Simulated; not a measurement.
# Charge state 0 of K_B in BP (F-43m)

One charge state (0) of a substitutional impurity in BP (F-43m), run in a cell of 54 host atoms with 1 B taken out and 1 K put in.

Main program and level: unnamed code; plane-wave PAW DFT, r2SCAN; relaxation and single points of a defect supercell.

### 1. The structure

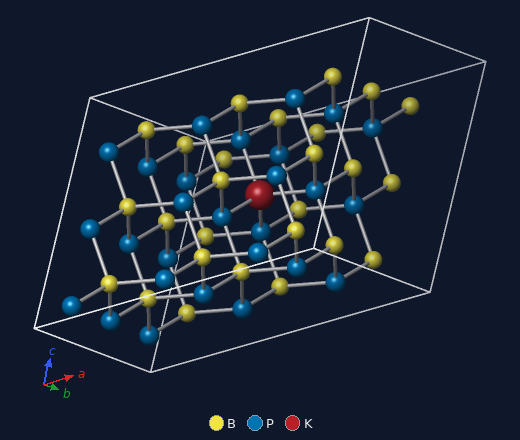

Start, viewed slightly off an axis; boron yellow, phosphorus blue, potassium red.

The cell holds 54 atoms: 26 B, 27 P and 1 K. Cell: a = 9.623 Å, b = 9.623 Å, c = 9.623 Å, α = 60.0°, β = 60.0°, γ = 60.0°. It derives from BP (space group F-43m). Nearest the centre at fractional (0.667, 0.333, 0.667): K47 at 0.00 Å, P22 at 1.96 Å, P40 at 1.96 Å, P24 at 1.96 Å, P28 at 1.96 Å, B41 at 3.21 Å, B35 at 3.21 Å, B29 at 3.21 Å.

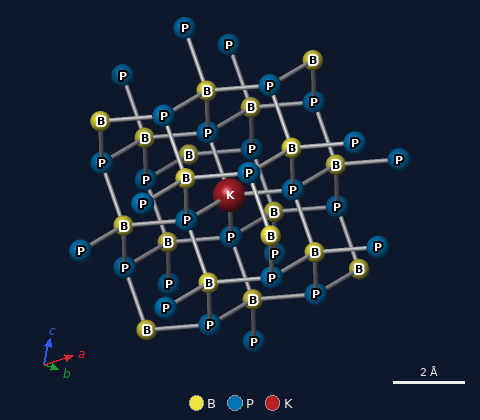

The atoms within 5 Å of the centre.

Structure file:

```xyz
54
Lattice="0.0000 6.8046 6.8046 6.8046 0.0000 6.8046 6.8046 6.8046 0.0000" Properties=species:S:1:pos:R:3 pbc="T T T"
B     0.0000    0.0000    0.0000
P     3.4023    3.4023    3.4023
B     2.2682    2.2682    0.0000
P     5.6705    5.6705    3.4023
B     4.5364    4.5364    0.0000
P     7.9386    7.9386    3.4023
B     2.2682    0.0000    2.2682
P     5.6705    3.4023    5.6705
B     4.5364    2.2682    2.2682
P     7.9386    5.6705    5.6705
B     6.8046    4.5364    2.2682
P    10.2068    7.9386    5.6705
B     4.5364    0.0000    4.5364
P     7.9386    3.4023    7.9386
B     6.8046    2.2682    4.5364
P    10.2068    5.6705    7.9386
B     9.0727    4.5364    4.5364
P    12.4750    7.9386    7.9386
B     0.0000    2.2682    2.2682
P     3.4023    5.6705    5.6705
B     2.2682    4.5364    2.2682
P     5.6705    7.9386    5.6705
B     4.5364    6.8046    2.2682
P     7.9386   10.2068    5.6705
B     2.2682    2.2682    4.5364
P     5.6705    5.6705    7.9386
B     4.5364    4.5364    4.5364
P     7.9386    7.9386    7.9386
B     6.8046    6.8046    4.5364
P    10.2068   10.2068    7.9386
B     4.5364    2.2682    6.8046
P     7.9386    5.6705   10.2068
B     6.8046    4.5364    6.8046
P    10.2068    7.9386   10.2068
B     9.0727    6.8046    6.8046
P    12.4750   10.2068   10.2068
B     0.0000    4.5364    4.5364
P     3.4023    7.9386    7.9386
B     2.2682    6.8046    4.5364
P     5.6705   10.2068    7.9386
B     4.5364    9.0727    4.5364
P     7.9386   12.4750    7.9386
B     2.2682    4.5364    6.8046
P     5.6705    7.9386   10.2068
B     4.5364    6.8046    6.8046
P     7.9386   10.2068   10.2068
K     6.8046    9.0727    6.8046
P    10.2068   12.4750   10.2068
B     4.5364    4.5364    9.0727
P     7.9386    7.9386   12.4750
B     6.8046    6.8046    9.0727
P    10.2068   10.2068   12.4750
B     9.0727    9.0727    9.0727
P    12.4750   12.4750   12.4750
```

Known beforehand: the electronic dielectric constant, 9.31, and the static one, 9.42, computed on the host (DFPT, PBEsol, on the r2SCAN cell), and a cell off the functional's own equilibrium shifts the ionic part.

The cell's shortest repeat is 9.6 Å.

The run is spin-polarised, with the moment locked to 2 μB.

### 2. Geometry, r2SCAN

Random displacements of about 0.05 Å break the site symmetry at the start, so that the relaxation can reach a distorted minimum if there is one. Forces are taken on a 2×2×2 shifted mesh. The moment is locked at 2 μB to get this spin state; other moments, where tried, are runs of their own.

q0_M2.relax/input.yaml reads:

```yaml
crystal:
  lattice:
    - [0.0, 2.26818541, 2.26818541]
    - [2.26818541, 0.0, 2.26818541]
    - [2.26818541, 2.26818541, 0.0]
  atoms:
    - { symbol: B, position: [0.0, 0.0, 0.0] }
    - { symbol: P, position: [0.75, 0.75, 0.75] }
  supercell: [3, 3, 3]
  defects: [{ substitution: { at: 46, symbol: K } }]
basis:
  ecutwfc: 500
  xc_grid: 2
hamiltonian:
  xc: r2scan
  pseudopotentials: { kind: paw, paw: { folder: soft_1 } }
kpoints:
  mp_grid: { grid: [2, 2, 2], shift: [0.5, 0.5, 0.5] }
magnetization:
  spin_polarized: true
  initial_magnetization: 2
  spin_locking: { lock_magnetization: hard }
scf:
  occupations: { method: fixed }
  max_iter: 80
output:
  forces: true
  charged_corrections: { epsilon: 9.31, static_epsilon: 9.42 }
relax:
  f_tol: 0.02
  max_steps: 80
  random_displacement: { amplitude: 0.05, seed: 7986 }
checkpoint:
  write: "../q0_M2.relax.run"
  compress: false
  write_wavefunctions: true
  write_every: 100000
```

On the command line:

```sh
$ dft run input.yaml --threads 4 --pin off --max-ram 7536MiB --backend cpu --events-out ev --progress --plain --runs-dir out
```

Numbers of over 12 decimals in the logs are rounded to 6 here.

Output:

```text
[... repeated set-up lines and file paths are left out, and long positions are rounded to six places ...]
Warning: This run holds its total moment fixed (magnetization.spin_locking.lock_magnetization: hard) and mixes its density by anderson or broyden (scf.mixing.algorithm, typed or taken by auto). [...]
Engine: dft, aarch64-unknown-linux-gnu
Pseudopotentials: kind: paw
Pseudopotential: B, paw, valence charge 3, recommended cutoff 500 eV (meta_gga), soft_1/B.paw
Pseudopotential: P, paw, valence charge 5, recommended cutoff 500 eV (meta_gga), soft_1/P.paw
Pseudopotential: K, paw, valence charge 9, recommended cutoff 500 eV (meta_gga), soft_1/K.paw
Functional definition: r2SCAN
  parameter k0 = 0.174
  parameter k1 = 0.065
  parameter a1 = 4.9479
  exchange = r2scan_x(k0 = k0, k1 = k1, a1 = a1)
  correlation = r2scan_c
Crystal: 54 atoms, lattice volume = 630.129 Å³
Basis set: ecut = 500 eV, 16049 PW (Γ), exchange–correlation on 144×144×144 points (8 copies of the dense FFT grid, shifted against one another)
Bands: 166, of which v1, the nominal top of the filled ones, is band 111 counted from 1 (110 counted from 0)
Symmetry: 1 space group operations
k-points: 4 of 8 (time reversal used)
Non-local potential: B, projectors of the file, l = 0: 2, l = 1: 2, l = 2: 1
Non-local potential: P, projectors of the file, l = 0: 2, l = 1: 2, l = 2: 1
Non-local potential: K, projectors of the file, l = 0: 3, l = 1: 2, l = 2: 2
PAW form: soft (Blöchl's): semilocal exchange-correlation on the pseudo side does not see the compensation charge
PAW frozen core: B, regenerated for the run's functional (the file was generated under x = pbe(κ = 0.804, μ = 0.219515), c = pbe(β = 0.066725))
PAW frozen core: P, regenerated for the run's functional (the file was generated under x = pbe(κ = 0.804, μ = 0.219515), c = pbe(β = 0.066725))
PAW frozen core: K, regenerated for the run's functional (the file was generated under x = pbe(κ = 0.804, μ = 0.219515), c = pbe(β = 0.066725))
PAW one-centre angular grid: B, 302 points (default); XC on 223 of its mesh's 2233 points in the sphere
PAW one-centre angular grid: P, 302 points (default); XC on 160 Gauss nodes
PAW one-centre angular grid: K, 302 points (default); XC on 160 Gauss nodes
Initial density: superposition of atomic densities (chi_scale 0.1, normalization cell, long waves kept (reshape's long-wave potential 0.09 eV rms))
Starting moments: Σ|m| = 2 μB on 54 of 54 sites
Initial wavefunctions: pseudopotential atomic-orbital guess
Functional: x = r2scan, c = r2scan; τ floored in thin density (d = 2e-4 eV/Å³)
SCF iter   1: F=—  HF=-26125.840504 eV  |F-HF|=—  |Δ(HF+E_count)|=         —  Δρ=4.38e-2 (↑4.38e-2 ↓4.18e-2)  dr2=7.39e1  dr2_τ=1.47e0  dr2_m=2.58e-2  M=2.000 μB ∫|m|=2.000 μB  β_m=1.20  ethr=3.10e-3  ⟨swp⟩=6.0  Hψ=5090  notcnv=0  defer=416
preconditioner: auto → Resta (q_TF=auto, 2.293 Å⁻¹)  ε∞=4.5  [insulator: Δε(μ)=0.078 eV  Ē_g=11.758 eV  n_scr=136 (ndim 8)  ℏωp=21.9 eV  f_vac=0.000  ε∞_Penn≈4.5]
spin=Collinear: Resta preconditioning applied to the charge; magnetization (m = ρ↑ − ρ↓) channel mixes plain (no charge-response kernel on spin).
SCF iter   2: F=—  HF=-26116.480012 eV  |F-HF|=—  |Δ(HF+E_count)|=    9.36e0  Δρ=2.92e-2 (↑2.92e-2 ↓2.92e-2)  dr2=2.35e1  dr2_τ=9.80e-2  dr2_m=7.85e-2  M=2.000 μB ∫|m|=2.133 μB  β_m=1.20  ethr=3.10e-3  ⟨swp⟩=4.2  Hψ=2289  notcnv=0  defer=424  κ⁻¹=1.0e0(r=1)
SCF iter   3: F=—  HF=-26113.860259 eV  |F-HF|=—  |Δ(HF+E_count)|=    2.62e0  Δρ=1.57e-2 (↑1.57e-2 ↓1.57e-2)  dr2=5.85e0  dr2_τ=2.19e-2  dr2_m=2.15e-2  M=2.000 μB ∫|m|=2.197 μB  β_m=1.20  ethr=3.10e-3  ⟨swp⟩=3.5  Hψ=2341  notcnv=0  defer=422  κ⁻¹=8.4e-2(r=2)
SCF iter   4: F=—  HF=-26113.333489 eV  |F-HF|=—  |Δ(HF+E_count)|=   5.27e-1  Δρ=6.00e-3 (↑5.93e-3 ↓6.00e-3)  dr2=8.62e-1  dr2_τ=3.52e-3  dr2_m=7.40e-3  M=2.000 μB ∫|m|=2.165 μB  β_m=1.20  ethr=2.64e-3  ⟨swp⟩=3.1  Hψ=1949  notcnv=0  defer=423  κ⁻¹=1.6e-2(r=3)
SCF iter   5: F=—  HF=-26113.334064 eV  |F-HF|=—  |Δ(HF+E_count)|=   5.75e-4  Δρ=2.80e-3 (↑2.73e-3 ↓2.80e-3)  dr2=2.10e-1  dr2_τ=6.43e-4  dr2_m=9.23e-4  M=2.000 μB ∫|m|=2.135 μB  β_m=1.20  ethr=3.88e-4  ⟨swp⟩=2.9  Hψ=1472  notcnv=0  defer=424  κ⁻¹=3.1e-3(r=4)
SCF iter   6: F=—  HF=-26113.336111 eV  |F-HF|=—  |Δ(HF+E_count)|=   2.05e-3  Δρ=1.02e-3 (↑1.02e-3 ↓9.99e-4)  dr2=2.63e-2  dr2_τ=2.03e-4  dr2_m=2.57e-4  M=2.000 μB ∫|m|=2.122 μB  β_m=1.20  ethr=9.46e-5  ⟨swp⟩=3.4  Hψ=2021  notcnv=0  defer=424  κ⁻¹=6.5e-4(r=5)
SCF iter   7: F=—  HF=-26113.339626 eV  |F-HF|=—  |Δ(HF+E_count)|=   3.52e-3  Δρ=5.59e-4 (↑5.59e-4 ↓5.27e-4)  dr2=4.54e-3  dr2_τ=9.10e-5  dr2_m=6.45e-5  M=2.000 μB ∫|m|=2.125 μB  β_m=1.20  ethr=1.18e-5  ⟨swp⟩=3.0  Hψ=1849  notcnv=0  defer=424  κ⁻¹=1.0e-4(r=6)
SCF iter   8: F=—  HF=-26113.341133 eV  |F-HF|=—  |Δ(HF+E_count)|=   1.51e-3  Δρ=3.00e-4 (↑2.83e-4 ↓3.00e-4)  dr2=1.20e-3  dr2_τ=2.73e-5  dr2_m=3.24e-5  M=2.000 μB ∫|m|=2.123 μB  β_m=1.20  ethr=2.05e-6  ⟨swp⟩=2.4  Hψ=2192  notcnv=0  defer=424  κ⁻¹=1.2e-5(r=7)
SCF iter   9: F=—  HF=-26113.341604 eV  |F-HF|=—  |Δ(HF+E_count)|=   4.71e-4  Δρ=2.03e-4 (↑1.84e-4 ↓2.03e-4)  dr2=6.09e-4  dr2_τ=1.03e-5  dr2_m=9.13e-6  M=2.000 μB ∫|m|=2.122 μB  β_m=1.20  ethr=5.41e-7  ⟨swp⟩=3.0  Hψ=1843  notcnv=0  defer=424  κ⁻¹=3.0e-6(r=8)
SCF iter  10: F=—  HF=-26113.341834 eV  |F-HF|=—  |Δ(HF+E_count)|=   2.29e-4  Δρ=8.46e-5 (↑8.46e-5 ↓7.60e-5)  dr2=9.05e-5  dr2_τ=1.75e-6  dr2_m=4.12e-6  M=2.000 μB ∫|m|=2.123 μB  β_m=1.20  ethr=2.74e-7  ⟨swp⟩=3.0  Hψ=1870  notcnv=0  defer=424  κ⁻¹=2.6e-6(r=8)
SCF iter  11: F=—  HF=-26113.341881 eV  |F-HF|=—  |Δ(HF+E_count)|=   4.70e-5  Δρ=3.46e-5 (↑3.46e-5 ↓3.25e-5)  dr2=2.00e-5  dr2_τ=3.40e-7  dr2_m=2.11e-6  M=2.000 μB ∫|m|=2.122 μB  β_m=1.20  ethr=4.07e-8  ⟨swp⟩=2.8  Hψ=1837  notcnv=0  defer=424  κ⁻¹=3.6e-6(r=8)
SCF iter  12: F=—  HF=-26113.341891 eV  |F-HF|=—  |Δ(HF+E_count)|=   1.06e-5  Δρ=2.04e-5 (↑1.73e-5 ↓2.04e-5)  dr2=8.02e-6  dr2_τ=9.43e-8  dr2_m=7.21e-7  M=2.000 μB ∫|m|=2.122 μB  β_m=1.20  ethr=4.50e-9  ⟨swp⟩=5.5  Hψ=4057  notcnv=0  κ⁻¹=6.7e-6(r=8)
SCF iter  13: F=—  HF=-26113.341894 eV  |F-HF|=—  |Δ(HF+E_count)|=   3.15e-6  Δρ=8.47e-6 (↑7.22e-6 ↓8.47e-6)  dr2=1.60e-6  dr2_τ=2.08e-8  dr2_m=8.66e-8  M=2.000 μB ∫|m|=2.122 μB  β_m=1.20  ethr=3.61e-9  ⟨swp⟩=5.2  Hψ=4048  notcnv=0  κ⁻¹=6.2e-6(r=8)
SCF iter  14: F=-26113.341894 eV  HF=-26113.341895 eV  |F-HF|=6.19e-8  |Δ(HF+E_count)|=   1.65e-7  Δρ=2.70e-6 (↑2.70e-6 ↓2.69e-6)  dr2=1.19e-7  dr2_τ=6.34e-9  dr2_m=1.05e-8  M=2.000 μB ∫|m|=2.122 μB  ethr=7.19e-10  ⟨swp⟩=4.5  Hψ=3189  notcnv=0
SCF 1 converged in 14 iterations: F = -26113.341894 eV  dr2 = 1.19e-7
[...]
relax step   8: F+E_penalty+E_count = -26127.28675588 eV  Δ(F+E_penalty+E_count) = -3.133e-3 eV  max|allowed force component| = 1.768e-1 eV/Å  Δτ_max = 0.1961 Å  (9 SCF iters, dr2 threshold 4.58e-6 eV, accepted)
relax step   9: F+E_penalty+E_count = -26127.26698187 eV  Δ(F+E_penalty+E_count) = +1.977e-2 eV  max|allowed force component| = 3.207e-1 eV/Å  Δτ_max = 0.2000 Å  (9 SCF iters, dr2 threshold 5.82e-6 eV, rejected (line search))
relax step  10: F+E_penalty+E_count = -26127.30342605 eV  Δ(F+E_penalty+E_count) = -1.667e-2 eV  max|allowed force component| = 8.567e-2 eV/Å  Δτ_max = 0.1000 Å  (12 SCF iters, accepted)
relax step  11: F+E_penalty+E_count = -26127.30201234 eV  Δ(F+E_penalty+E_count) = +1.414e-3 eV  max|allowed force component| = 7.709e-2 eV/Å  Δτ_max = 0.1000 Å  (9 SCF iters, dr2 threshold 1.72e-6 eV, rejected (line search))
relax step  12: F+E_penalty+E_count = -26127.30463780 eV  Δ(F+E_penalty+E_count) = -1.212e-3 eV  max|allowed force component| = 4.520e-2 eV/Å  Δτ_max = 0.0271 Å  (11 SCF iters, accepted)
relax step  13: F+E_penalty+E_count = -26127.30483933 eV  Δ(F+E_penalty+E_count) = -2.015e-4 eV  max|allowed force component| = 5.322e-2 eV/Å  Δτ_max = 0.0261 Å  (9 SCF iters, dr2 threshold 4.80e-7 eV, accepted)
relax step  14: F+E_penalty+E_count = -26127.30543623 eV  Δ(F+E_penalty+E_count) = -5.969e-4 eV  max|allowed force component| = 1.001e-2 eV/Å  Δτ_max = 0.0148 Å  (7 SCF iters, dr2 threshold 7.88e-7 eV, accepted)
iter 1 solved again at ethr=9.06e-11 eV; its pass at ethr=3.10e-3 eV (dr2=2.01e-7 eV) is discarded
SCF iter   1: F=—  HF=-26127.305436 eV  |F-HF|=—  |Δ(HF+E_count)|=         —  Δρ=3.24e-6 (↑3.04e-6 ↓3.24e-6)  dr2=2.01e-7  dr2_τ=2.15e-9  dr2_m=1.57e-9  M=2.000 μB ∫|m|=2.129 μB  β_m=1.20  ethr=9.06e-11  ⟨swp⟩=1.0  Hψ=3128  notcnv=0  defer=424
SCF iter   2: F=—  HF=-26127.305436 eV  |F-HF|=—  |Δ(HF+E_count)|=   3.79e-8  Δρ=2.32e-6 (↑2.27e-6 ↓2.32e-6)  dr2=1.04e-7  dr2_τ=9.80e-10  dr2_m=1.92e-10  M=2.000 μB ∫|m|=2.129 μB  β_m=1.20  ethr=9.06e-11  ⟨swp⟩=2.0  Hψ=1170  notcnv=0  defer=424  κ⁻¹=1.0e0(r=1)
SCF iter   3: F=-26127.305436 eV  HF=-26127.305436 eV  |F-HF|=8.25e-9  |Δ(HF+E_count)|=   4.76e-8  Δρ=8.99e-7 (↑8.99e-7 ↓8.37e-7)  dr2=1.65e-8  dr2_τ=1.52e-10  dr2_m=1.50e-10  M=2.000 μB ∫|m|=2.129 μB  ethr=4.50e-11  ⟨swp⟩=4.2  Hψ=3187  notcnv=0
SCF 15 converged in 3 iterations: F = -26127.305436 eV  dr2 = 1.65e-8
relax step  15: F+E_penalty+E_count = -26127.30543628 eV  Δ(F+E_penalty+E_count) = -5.042e-8 eV  max|allowed force component| = 1.001e-2 eV/Å  Δτ_max = 0.0000 Å  (3 SCF iters, accepted)
NSCF: frozen V_eff on 4 k-points
the band table was solved once a step of the walk had ended and its energy, with any forces and stress, was formed, with the checks that follow a solve (7915 applications of the Hamiltonian). They found nothing against the state; [...]
iter 1 solved again at ethr=7.44e-12 eV; its pass at ethr=3.10e-3 eV (dr2=1.65e-8 eV) is discarded
SCF iter   1: F=—  HF=-26127.305436 eV  |F-HF|=—  |Δ(HF+E_count)|=         —  Δρ=8.99e-7 (↑8.99e-7 ↓8.36e-7)  dr2=1.65e-8  dr2_τ=1.52e-10  dr2_m=1.49e-10  M=2.000 μB ∫|m|=2.129 μB  β_m=1.20  ethr=7.44e-12  ⟨swp⟩=1.0  Hψ=3688  notcnv=0
SCF iter   2: F=-26127.305436 eV  HF=-26127.305436 eV  |F-HF|=5.64e-9  |Δ(HF+E_count)|=   4.26e-9  Δρ=6.73e-7 (↑6.73e-7 ↓6.58e-7)  dr2=9.72e-9  dr2_τ=5.91e-11  dr2_m=9.85e-12  M=2.000 μB ∫|m|=2.129 μB  ethr=7.44e-12  ⟨swp⟩=3.0  Hψ=2280  notcnv=0
SCF 16 converged in 2 iterations: F = -26127.305436 eV  dr2 = 9.72e-9
NSCF: frozen V_eff on 4 k-points
the band table was solved once a step of the walk had ended and its energy, with any forces and stress, was formed, with the checks that follow a solve (4888 applications of the Hamiltonian). They found nothing against the state; [...]
SCF converged after 2 iterations
Stability not checked: this state was not tested for a lower state beside it, because the mixer in use, unlike msr1, does not test its closes by its own steps (another_mixer; see scf.mixing.algorithm and scf.lower_state_search)
Magnetization: 2.0000 μB (112.0000 up, 110.0000 down)
Absolute magnetization: 2.1329 μB (∫|ρ↑−ρ↓|, with the PAW one-centre terms)
Spin contamination: 0.0141 ħ² per cell (⟨S²⟩ above its minimum at these occupations)
Per-site moments (μB) at R_I (Å): [(0.00065804, 0.808527), (0.013288, 0.796283), (0.000693967, 0.807718), [... 51 left out ...]
Free energy (F): -26127.305436 eV
Harris-Foulkes:  -26127.305436 eV  (|F-HF|=5.64e-9)
Internal energy: -26127.305436 eV  (E = F + TS)
E sigma→0 (E₀):  -26127.305436 eV
Fermi energy:    10.141006 (↑ 10.141006, ↓ 9.917198) eV
--- Per-component energies (eV) ---
  E_band       = 490.704515
  E_kinetic    = 3498.528873
  E_local      = -2080.613861  (includes V_loc(G=0)·N_el)
  E_nonlocal   = 1059.555209
  E_hartree    = 637.334659
  E_xc         = -2853.453498
  E_vxc        = -3103.266799  (∫ρ·V_xc dr)
  E_paw        = -18142.400499  (= ΣΔE_a)
  E_vpaw       = -301.315029  (= ΣTr[D̂ρ^β])
  E_aug_tail   = 0.000005  (compensation charges beyond the density's cutoff)
  E_vtau       = 143.146589  (kinetic-family band-sum trace: ∫τ·v_τ [+ j·A + Jᵃ·Aᵃ] dr)
  E_ewald      = -8243.127900
  E_core_change = -3.128424  (= ΣΔE_core)
  E_smearing   = -0.000000  (= −TS)
  E_closure    = -0.000000  (closes the sum)
  Σ components = -26127.305436   (vs F -26127.305436, Δ=0.00e0)
--- Forces (eV/Å), atoms counted from 1 ---
  atom   1  B      0.00066197    -0.00098709    -0.00122916
  atom   2  P     -0.00174057    -0.00244846    -0.00242581
  [... 19 atoms left out ...]
  atom  22  P      0.00184827     0.00198123     0.00405083
  [... 1 atom left out ...]
  atom  24  P      0.00225334     0.00139635    -0.00045182
  atom  25  B     -0.00048410    -0.00008837     0.00077151
  [... 2 atoms left out ...]
  atom  28  P      0.00143993     0.00329894     0.00356132
  atom  29  B      0.00933985     0.00311429     0.00203618
  [... 5 atoms left out ...]
  atom  35  B     -0.00062662     0.00149131    -0.00077222
  [... 4 atoms left out ...]
  atom  40  P      0.00409088    -0.00243527     0.00388730
  atom  41  B      0.00194709     0.00657618     0.00044746
  [... 3 atoms left out ...]
  atom  45  B      0.00215551     0.00073436     0.00989104
  [... 1 atom left out ...]
  atom  47  K     -0.00776154    -0.00108617    -0.00124837
  [... 7 atoms left out ...]
  max |Σ_I F_I| component: 6.35e-3 eV/Å
--- Band table (eV; the first three rows and the last of 8) ---
  k-point 0 ↑: bands = ["-21.4473", "-6.9282", "-6.0809", "-5.7750", [... 158 left out ...] "16.2445", "16.3091", "16.4369", "16.6069"]
  k-point 1 ↑: bands = ["-21.4473", "-6.6714", "-6.2270", "-5.9700", [... 158 left out ...] "15.8245", "15.9231", "15.9279", "16.0123"]
  [... further k-points left out ...]
--- Relaxed structure (15 steps of the walk, 13 accepted, 0 SCFs on fresh bases) ---
  F+E_penalty+E_count = -26127.30543628 eV   max|allowed force component| = 1.001e-2 eV/Å
  atoms:
    - { symbol: B, position: [0.000342, -0.000826, 0.002612] }
    - { symbol: P, position: [0.253148, 0.250268, 0.247075] }
    [... 19 atoms left out ...]
    - { symbol: P, position: [0.547202, 0.212032, 0.556152] }
    [... 1 atom left out ...]
    - { symbol: P, position: [0.580660, 0.245946, 0.928490] }
    - { symbol: B, position: [0.335891, 0.331968, 0.001394] }
    [... 2 atoms left out ...]
    - { symbol: P, position: [0.554855, 0.666174, 0.563121] }
    - { symbol: B, position: [0.327225, 0.334808, 0.673150] }
    [... 5 atoms left out ...]
    - { symbol: B, position: [0.327711, 0.666533, 0.672863] }
    [... 4 atoms left out ...]
    - { symbol: P, position: [0.996684, 0.221207, 0.564668] }
    - { symbol: B, position: [0.669739, -0.007632, 0.673303] }
    [... 3 atoms left out ...]
    - { symbol: B, position: [0.665814, 0.331258, 0.327232] }
    [... 1 atom left out ...]
    - { symbol: K, position: [0.685204, 0.355418, 0.584943] }
    [... 7 atoms left out ...]
```

Wall time 15 min (4 threads of Arm Neoverse V1, shared host); peak memory 3.6 GiB.

(Continued in part 2 of 2.)

[Logs are printed without paths, hosts, clocks, repeated set-up lines and the standing remarks that a program may print on its own settings, such as how far it seeks lower states.]

[Hosts, paths, dates, database ids (printed as entryN), source tags and the programs' standing remarks are cut or masked in the printed files.]

[A defect's name tells the site on which it was built; relaxed atoms can leave that site.]

[For some hosts the program warned that the k-mesh of the response run may be too coarse for force constants and the static dielectric constant; such warnings are not shown here.]
